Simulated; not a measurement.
# Run report: Sn16BO31 (charge −1), single-point calculation (part 1 of 3)

- system: Sn16BO31 (defect cell, 48 atoms in the cell, total charge −1)
- method: DFT PBE, scalar-relativistic, plane waves, PAW, spin-polarised

The structure derives from an entry of the Crystallography Open Database.

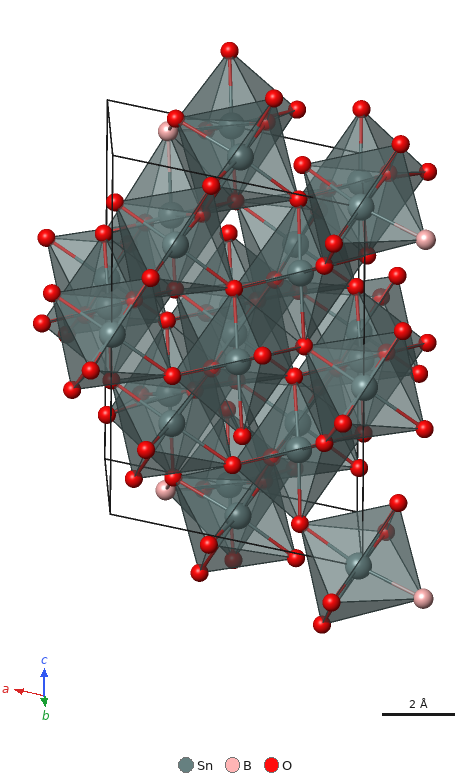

*The structure as given in the input (polyhedral view of the cell of the calculation, seen at an oblique angle; polyhedra are completed across the faces of the cell). An atom can appear more than once, as a periodic image.*

Key numbers

| quantity | value |
| --- | --- |
| outcome | converged |
| electrons treated | 414 |
| free energy | −114115.2754 eV |
| Fermi energy | 11.773 eV |
| gap on the k-point mesh | none (metallic) |
| net moment of the cell | 0.50 μB |
| integrated absolute moment | 0.55 μB |
| largest force (length of the vector) | 1.164 eV/Å |
| hardware | 4 threads of Intel Xeon (Sapphire Rapids), 64 GiB of memory available, shared host |
| wall time | 2.5 min (CPU time 9.7 min) |
| peak memory | 3.1 GiB |

Remarks

The cell is charged and computed with a neutralising background, so its energy and pressure depend on the cell and aren't those of a real crystal. The k-point mesh is coarse for a cell of this size, so the results may not be converged.

Input file
```yaml
crystal:
  lattice:
    - [-4.738, -4.738, 3.1865]
    - [-4.738, 4.738, 3.1865]
    - [-9.476, 0.0, -6.373]
  atoms:
    - { symbol: Sn, position: [0.0155774712, -0.0094915394, -5.62932e-05], spin: 0.2 }
    - { symbol: Sn, position: [0.2560345102, 0.2472335795, 0.7460716562] }
    - { symbol: Sn, position: [0.4833150413, 0.5129576702, -0.0032492608] }
    - { symbol: Sn, position: [0.5032067017, 0.495746469, 0.498423411] }
    - { symbol: Sn, position: [0.7528088719, 0.7413710395, 0.2496882518] }
    - { symbol: Sn, position: [0.7436911041, 0.7591546379, 0.7509066954] }
    - { symbol: Sn, position: [-0.0030464599, 0.0026249854, 0.5021502253] }
    - { symbol: Sn, position: [0.2426492496, 0.2573254489, 0.251374569] }
    - { symbol: Sn, position: [0.7493248914, 0.256882451, 0.7554240079], spin: 0.2 }
    - { symbol: Sn, position: [-0.0007397689, 0.5032300565, 0.5018133558] }
    - { symbol: Sn, position: [0.2476660706, 0.7509102654, 0.7447974371] }
    - { symbol: Sn, position: [0.2501131549, 0.7540901555, 0.2523999557] }
    - { symbol: Sn, position: [0.507016419, 0.0128026759, 0.0026375435], spin: 0.2 }
    - { symbol: Sn, position: [0.498938962, -0.0036639208, 0.4980868829] }
    - { symbol: Sn, position: [0.7518919812, 0.2325401591, 0.2541945811] }
    - { symbol: Sn, position: [0.006645411, 0.4942358754, -0.006705533] }
    - { symbol: B, position: [0.7626714532, 0.1795049249, 0.975411262], spin: 0.09 }
    - { symbol: O, position: [0.0180576902, 0.3468444631, 0.6781861526] }
    - { symbol: O, position: [0.2548163403, 0.6151835613, 0.9283024028] }
    - { symbol: O, position: [0.2663125251, 0.5927660118, 0.4293391736] }
    - { symbol: O, position: [0.5135961298, 0.8459754431, 0.1850215867] }
    - { symbol: O, position: [0.5123224415, 0.8471311252, 0.6767633286] }
    - { symbol: O, position: [0.7601479486, 0.0941748653, 0.4350572791] }
    - { symbol: O, position: [0.0012677913, 0.3430008097, 0.1751796888] }
    - { symbol: O, position: [0.6335106158, 0.5048298051, 0.8145165544], spin: 0.06 }
    - { symbol: O, position: [0.9051791519, 0.7384999344, 0.5720679353] }
    - { symbol: O, position: [0.1583711517, 0.9852091669, 0.8145764924] }
    - { symbol: O, position: [0.1539593598, 0.9896194242, 0.3220430787] }
    - { symbol: O, position: [0.3740297886, 0.2527843221, 0.0703814958] }
    - { symbol: O, position: [0.4063128536, 0.2346855512, 0.5657973479] }
    - { symbol: O, position: [0.6568783583, 0.4771448526, 0.3159516465] }
    - { symbol: O, position: [0.9013556529, 0.7217725883, 0.0701705045] }
    - { symbol: O, position: [0.4917030867, 0.1458956754, 0.8155767031] }
    - { symbol: O, position: [0.7352274042, 0.4064885768, 0.5732111721] }
    - { symbol: O, position: [0.9817506939, 0.6539361861, 0.8182999833] }
    - { symbol: O, position: [0.9909039967, 0.6460128704, 0.3195750567] }
    - { symbol: O, position: [0.2460611644, 0.9036230913, 0.0696672635] }
    - { symbol: O, position: [0.2346706869, 0.9075912339, 0.5667536874] }
    - { symbol: O, position: [0.4833237423, 0.1556457387, 0.3181639994] }
    - { symbol: O, position: [0.735792775, 0.3339152547, 0.0384351258] }
    - { symbol: O, position: [0.846877243, 0.0175241355, 0.6834082828] }
    - { symbol: O, position: [0.0873512353, 0.268215776, 0.4286970279] }
    - { symbol: O, position: [0.3433927782, 0.5160205764, 0.675731938] }
    - { symbol: O, position: [0.3512925215, 0.5176947228, 0.1801962896] }
    - { symbol: O, position: [0.6036364052, 0.7629182, 0.9370190086] }
    - { symbol: O, position: [0.5961752987, 0.7592445435, 0.4287405339] }
    - { symbol: O, position: [0.8598503084, -0.0071615882, 0.1986763915] }
    - { symbol: O, position: [0.1281480164, 0.2702024208, 0.9245406893] }
magnetization:
  spin_polarized: true
total_charge: -1
basis:
  ecutwfc: 420
  fft_grid_basis: typed
kpoints:
  mp_grid: { grid: [2, 2, 1] }
hamiltonian:
  xc: pbe
  pseudopotentials: { kind: paw }
scf:
  occupations: { method: gaussian, width: 0.05 }
output:
  forces: true
  stress: false
  eigenvalues: true
  bader: true
  write_density: true
  volumetric_format: npy
  populations: true
```

Command:
```bash
dft run input.yaml --threads 4 --pin off --max-ram 10240MiB --backend cpu --events-out ev --progress --plain --runs-dir out
```

The program's output
```
Engine: dft, x86_64-unknown-linux-gnu
Pseudopotentials: kind: paw
Pseudopotential: Sn, paw, valence charge 14, recommended cutoff 420 eV (normal), Sn.paw
Pseudopotential: B, paw, valence charge 3, recommended cutoff 420 eV (normal), B.paw
Pseudopotential: O, paw, valence charge 6, recommended cutoff 420 eV (normal), O.paw
Functional definition: PBE
  parameter kappa = 0.804
  parameter beta = 0.06672455060314922
  exchange = pbe_x(kappa = kappa, mu = beta*pi^2/3)
  correlation = pbe_c(beta = beta)
Crystal: 48 atoms, lattice volume = 572.261 Å³
Basis set: ecut = 420 eV, 11203 PW (Γ), exchange–correlation on 100×100×160 points (8 copies of the dense FFT grid, shifted against one another)
Bands: 256, of which v1, the nominal top of the filled ones, is band 207 counted from 1 (206 counted from 0)
Symmetry: 1 space group operations
Space group: P1 (ITA 1), of the structure as read, at distance tolerance 8.3e-5 Å
Magnetic group: BNS 1.1 (UNI 1), of the structure as read, at distance tolerance 8.3e-5 Å
k-points: 4
Non-local potential: Sn, projectors of the file, l = 0: 2, l = 1: 2, l = 2: 2, l = 3: 2
Non-local potential: B, projectors of the file, l = 0: 2, l = 1: 2, l = 2: 1
Non-local potential: O, projectors of the file, l = 0: 2, l = 1: 2, l = 2: 1
PAW form: soft (Blöchl's): semilocal exchange-correlation on the pseudo side does not see the compensation charge
PAW one-centre angular grid: Sn, 590 points (default); XC on 64 Gauss nodes
PAW one-centre angular grid: B, 110 points (default); XC on 64 Gauss nodes
PAW one-centre angular grid: O, 110 points (default); XC on 64 Gauss nodes
Initial density: superposition of atomic densities (chi_scale 0.1, normalization cell, long waves kept (reshape's long-wave potential 0.49 eV rms))
Starting moments: Σ|m| = 0.75 μB on 5 of 48 sites
Initial wavefunctions: pseudopotential atomic-orbital guess
Functional: x = pbe(κ = 0.804, μ = 0.2195149727645171), c = pbe(β = 0.06672455060314922)
SCF iter   1: F=—  HF=-114126.344873 eV  |F-HF|=—  |Δ(HF+E_count)|=         —  Δρ=4.36e-2 (↑4.16e-2 ↓4.36e-2)  dr2=4.55e1  dr2_m=8.44e-2  M=0.000 μB ∫|m|=0.076 μB  β_m=0.30  ethr=3.10e-3  ⟨swp⟩=5.2  Hψ=7999  notcnv=0  defer=176
preconditioner: auto → Resta (q_TF=auto, 2.585 Å⁻¹)  ε∞=3.5  [insulator: Δε(μ)=1.394 eV  Ē_g=19.789 eV  σ=0.050 eV  W_gap=1.00  n_scr=150 (ndim 8)  ℏωp=31.6 eV  f_vac=0.000  D(μ)=0.00/eV (n_scr^D=0)  ε∞_Penn≈3.5]
spin=Collinear: Resta preconditioning applied to the charge; magnetization (m = ρ↑ − ρ↓) channel mixes plain (no charge-response kernel on spin).
SCF iter   2: F=—  HF=-114118.717823 eV  |F-HF|=—  |Δ(HF+E_count)|=    7.63e0  Δρ=2.82e-2 (↑2.68e-2 ↓2.82e-2)  dr2=1.69e1  dr2_m=4.16e-2  M=0.000 μB ∫|m|=0.057 μB  β_m=0.30  ethr=3.10e-3  ⟨swp⟩=3.1  Hψ=4067  notcnv=0  defer=344
SCF iter   3: F=—  HF=-114115.477102 eV  |F-HF|=—  |Δ(HF+E_count)|=    3.24e0  Δρ=1.20e-2 (↑1.15e-2 ↓1.20e-2)  dr2=1.87e0  dr2_m=2.00e-2  M=0.124 μB ∫|m|=0.138 μB  β_m=0.30  ethr=3.10e-3  ⟨swp⟩=2.2  Hψ=3538  notcnv=0  defer=338
SCF iter   4: F=—  HF=-114115.243614 eV  |F-HF|=—  |Δ(HF+E_count)|=   2.33e-1  Δρ=6.59e-3 (↑6.14e-3 ↓6.59e-3)  dr2=5.61e-1  dr2_m=1.08e-2  M=0.193 μB ∫|m|=0.202 μB  β_m=0.30  ethr=4.51e-4  ⟨swp⟩=2.0  Hψ=2412  notcnv=0  defer=338
SCF iter   5: F=—  HF=-114115.222166 eV  |F-HF|=—  |Δ(HF+E_count)|=   2.14e-2  Δρ=2.04e-3 (↑2.04e-3 ↓1.87e-3)  dr2=4.39e-2  dr2_m=7.01e-3  M=0.272 μB ∫|m|=0.281 μB  β_m=0.30  ethr=1.36e-4  ⟨swp⟩=2.8  Hψ=3231  notcnv=0  defer=338
SCF iter   6: F=—  HF=-114115.242397 eV  |F-HF|=—  |Δ(HF+E_count)|=   2.02e-2  Δρ=1.47e-3 (↑1.47e-3 ↓1.44e-3)  dr2=1.35e-2  dr2_m=6.51e-3  M=0.373 μB ∫|m|=0.382 μB  β_m=0.30  ethr=1.06e-5  ⟨swp⟩=2.0  Hψ=2473  notcnv=0  defer=338
SCF iter   7: F=—  HF=-114115.258679 eV  |F-HF|=—  |Δ(HF+E_count)|=   1.63e-2  Δρ=1.23e-3 (↑1.23e-3 ↓1.12e-3)  dr2=1.79e-3  dr2_m=6.82e-3  M=0.465 μB ∫|m|=0.476 μB  β_m=0.30  ethr=3.26e-6  ⟨swp⟩=2.0  Hψ=2860  notcnv=0  defer=338
SCF iter   8: F=—  HF=-114115.264562 eV  |F-HF|=—  |Δ(HF+E_count)|=   5.88e-3  Δρ=1.01e-3 (↑1.01e-3 ↓9.59e-4)  dr2=4.28e-4  dr2_m=4.96e-3  M=0.497 μB ∫|m|=0.513 μB  β_m=0.30  ethr=4.32e-7  ⟨swp⟩=2.4  Hψ=2975  notcnv=0  defer=338
SCF iter   9: F=—  HF=-114115.268655 eV  |F-HF|=—  |Δ(HF+E_count)|=   4.09e-3  Δρ=7.49e-4 (↑7.48e-4 ↓7.49e-4)  dr2=5.01e-5  dr2_m=2.92e-3  M=0.500 μB ∫|m|=0.522 μB  β_m=0.30  ethr=1.03e-7  ⟨swp⟩=2.9  Hψ=3437  notcnv=0  defer=338
Mixer restart at iter 9: flushing history
spin-set hold released at iteration 9 (site moments contracting): the magnetisation degrees of freedom join the quasi-Newton model from the next iteration; the mixer history was flushed
SCF iter  10: F=—  HF=-114115.271630 eV  |F-HF|=—  |Δ(HF+E_count)|=   2.97e-3  Δρ=5.72e-4 (↑5.72e-4 ↓5.69e-4)  dr2=2.58e-5  dr2_m=1.70e-3  M=0.500 μB ∫|m|=0.527 μB  β_m=0.65  ethr=1.21e-8  ⟨swp⟩=3.0  Hψ=3921  notcnv=0  defer=338
SCF iter  11: F=—  HF=-114115.275305 eV  |F-HF|=—  |Δ(HF+E_count)|=   3.68e-3  Δρ=7.09e-5 (↑6.34e-5 ↓7.09e-5)  dr2=1.31e-5  dr2_m=2.13e-5  M=0.500 μB ∫|m|=0.547 μB  β_m=0.81  ethr=6.24e-9  ⟨swp⟩=4.8  Hψ=5268  notcnv=0  defer=338
SCF iter  12: F=—  HF=-114115.275361 eV  |F-HF|=—  |Δ(HF+E_count)|=   5.64e-5  Δρ=4.19e-5 (↑4.19e-5 ↓3.11e-5)  dr2=1.47e-5  dr2_m=3.73e-6  M=0.500 μB ∫|m|=0.548 μB  β_m=0.84  ethr=3.16e-9  ⟨swp⟩=3.0  Hψ=3681  notcnv=0  defer=338
SCF iter  13: F=—  HF=-114115.275368 eV  |F-HF|=—  |Δ(HF+E_count)|=   7.02e-6  Δρ=1.33e-5 (↑1.33e-5 ↓1.26e-5)  dr2=2.48e-6  dr2_m=2.43e-7  M=0.500 μB ∫|m|=0.549 μB  β_m=0.74  ethr=3.16e-9  ⟨swp⟩=2.9  Hψ=2781  notcnv=0  defer=338
SCF iter  14: F=—  HF=-114115.275368 eV  |F-HF|=—  |Δ(HF+E_count)|=   5.08e-8  Δρ=3.87e-6 (↑3.20e-6 ↓3.87e-6)  dr2=9.15e-8  dr2_m=4.51e-8  M=0.500 μB ∫|m|=0.549 μB  β_m=0.76  ethr=2.42e-11  ⟨swp⟩=13.8  Hψ=13226  notcnv=0
SCF iter  15: F=—  HF=-114115.275368 eV  |F-HF|=—  |Δ(HF+E_count)|=   8.31e-8  Δρ=1.62e-6 (↑1.56e-6 ↓1.62e-6)  dr2=1.93e-8  dr2_m=8.17e-9  M=0.500 μB ∫|m|=0.549 μB  β_m=0.81  ethr=2.21e-11  ⟨swp⟩=4.0  Hψ=5572  notcnv=0
SCF iter  16: F=—  HF=-114115.275369 eV  |F-HF|=—  |Δ(HF+E_count)|=   1.65e-8  Δρ=8.96e-7 (↑8.96e-7 ↓7.97e-7)  dr2=9.77e-9  dr2_m=1.23e-9  M=0.500 μB ∫|m|=0.549 μB  β_m=0.74  ethr=4.66e-12  ⟨swp⟩=3.8  Hψ=4605  notcnv=0
SCF iter  17: F=-114115.275369 eV  HF=-114115.275369 eV  |F-HF|=1.31e-10  |Δ(HF+E_count)|=  9.75e-10  Δρ=2.43e-7 (↑1.78e-7 ↓2.43e-7)  dr2=4.67e-10  dr2_m=1.15e-10  M=0.500 μB ∫|m|=0.549 μB  ethr=2.36e-12  ⟨swp⟩=3.0  Hψ=4464  notcnv=0
SCF 1 converged in 17 iterations: F = -114115.275369 eV  dr2 = 4.67e-10
  greatest PAW one-centre occupation: 0.996 electrons in one spin orbital (limit 2), on the Sn atom at site 6 (counted from 0), in its partial waves of l = 2
```

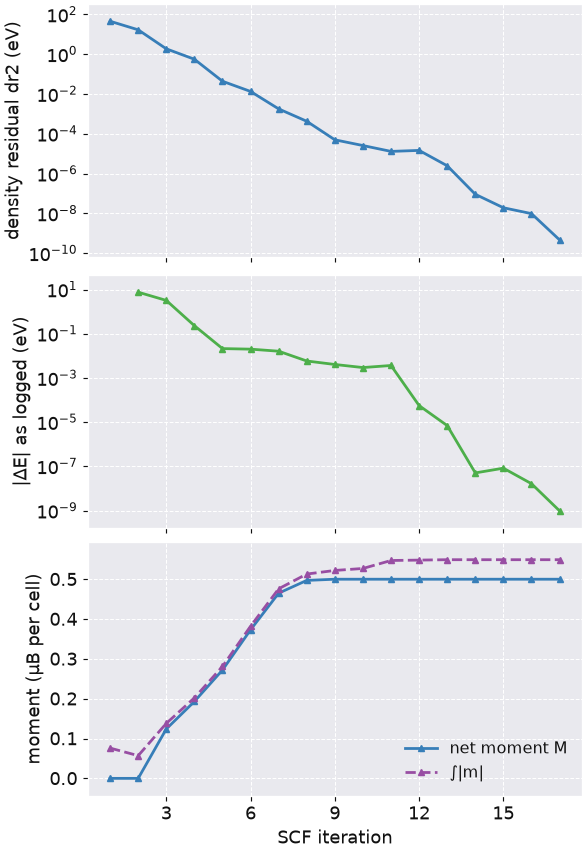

*Convergence of the self-consistent field: density residual dr2, size of the energy change and magnetic moment against the SCF iteration.*

The residual falls almost steadily, with no more than small rises. The net moment goes from 0.0 to 0.5 μB per cell.

```
SCF converged after 17 iterations
Magnetization: 0.5000 μB (207.2500 up, 206.7500 down)
Absolute magnetization: 0.5513 μB (∫|ρ↑−ρ↓|, with the PAW one-centre terms)
Spin contamination: 0.0039 ħ² per cell (⟨S²⟩ above its minimum at these occupations)
```
